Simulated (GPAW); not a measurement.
# XANES of ZnAg at the Zn K edge

ZnAg, cubic, space group Pm3̄m (No. 221), a = 3.156 Å. The nearest neighbours of the Zn atom in question are eight Ag at 2.73 Å and six Zn at 3.16 Å. GPAW gave the spectrum, with LDA and dipole transitions into the empty bands. One of the 18 atoms of the repeated cell carries a core hole, and the excited electron sits in the lowest empty state. The lines are broadened by a Gaussian of 1.67 eV full width that widens to 3.5 eV at 25 eV.

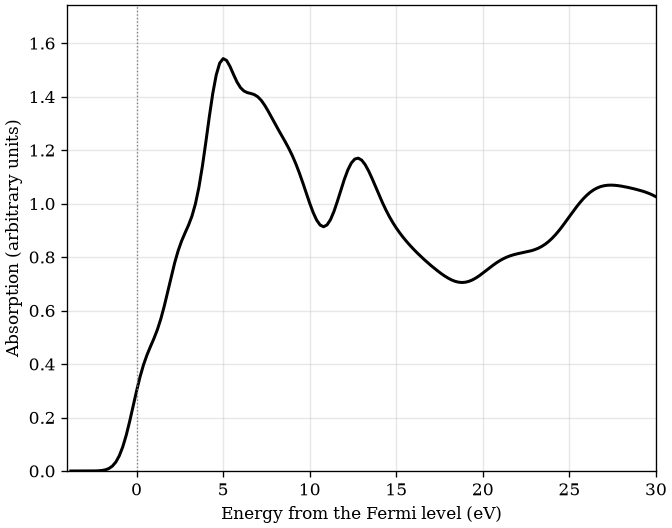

## Exercises

1. At what energy does the curve first reach half of its greatest height?
2. Which states does this edge probe?

## Answers

1. At about 2.2 eV.
2. A K edge shows transitions from the 1s level into empty p states on the absorbing atom.

Only 7.1 Å part a hole from its images, so a larger cell could change the shape somewhat.

Unless a measurement is named, the values are calculated.

Measured cost of the runs behind these results (GPAW, LDA, ZnAg, cutoff 430 eV), all on 4 MPI ranks of Arm Neoverse V2, shared host:

| run | atoms | k-mesh | spectrum's k-mesh | empty bands | core hole | wall time |
| --- | --- | --- | --- | --- | --- | --- |
| SCF | 2 | 8×8×8 | – | – | – | 5.5 s |
| core-level spectrum | 18 | 4×4×4 | 4×4×4 | 171 | XCH | 7.1 min |
